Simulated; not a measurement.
# Counting the atoms in a cell of MnPd

MnPd, cubic, space group Pm3̄m (No. 221), a = 3.050 Å. The picture shows the structure after relaxing cell and atoms with PBEsol.

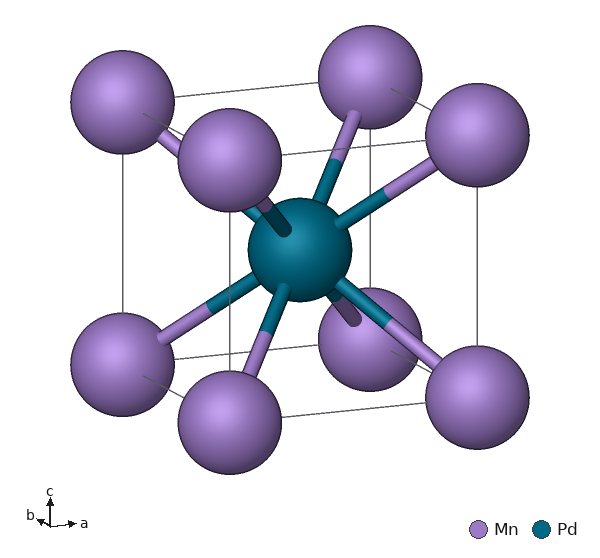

The picture shows more atoms than one cell owns: a corner is shared by eight cells, an edge by four and a face by two. That gives:

```
element        place  drawn  share of each  atoms
     Mn  at a corner      8            1/8      1
     Pd       inside      1              1      1
```

So the cell holds 1 Mn and 1 Pd, which is one formula unit of MnPd.

Its volume is 28.38 Å³ and the atoms in it weigh 161.36 u, so the density is 161.36 × 1.6605 / 28.38 = 9.44 g/cm³.

The structure is taken as given: this run doesn't tell whether it is the form that the compound takes at room conditions.

Cost of the run (cell relaxation, PBEsol, spin-polarised, MnPd, 4 atoms, k-mesh 16×16×16, cutoff 420 eV): 35 s of wall time on 4 threads of Intel Xeon Platinum 8259CL at 2.50GHz (Skylake/Cascade Lake), shared host.
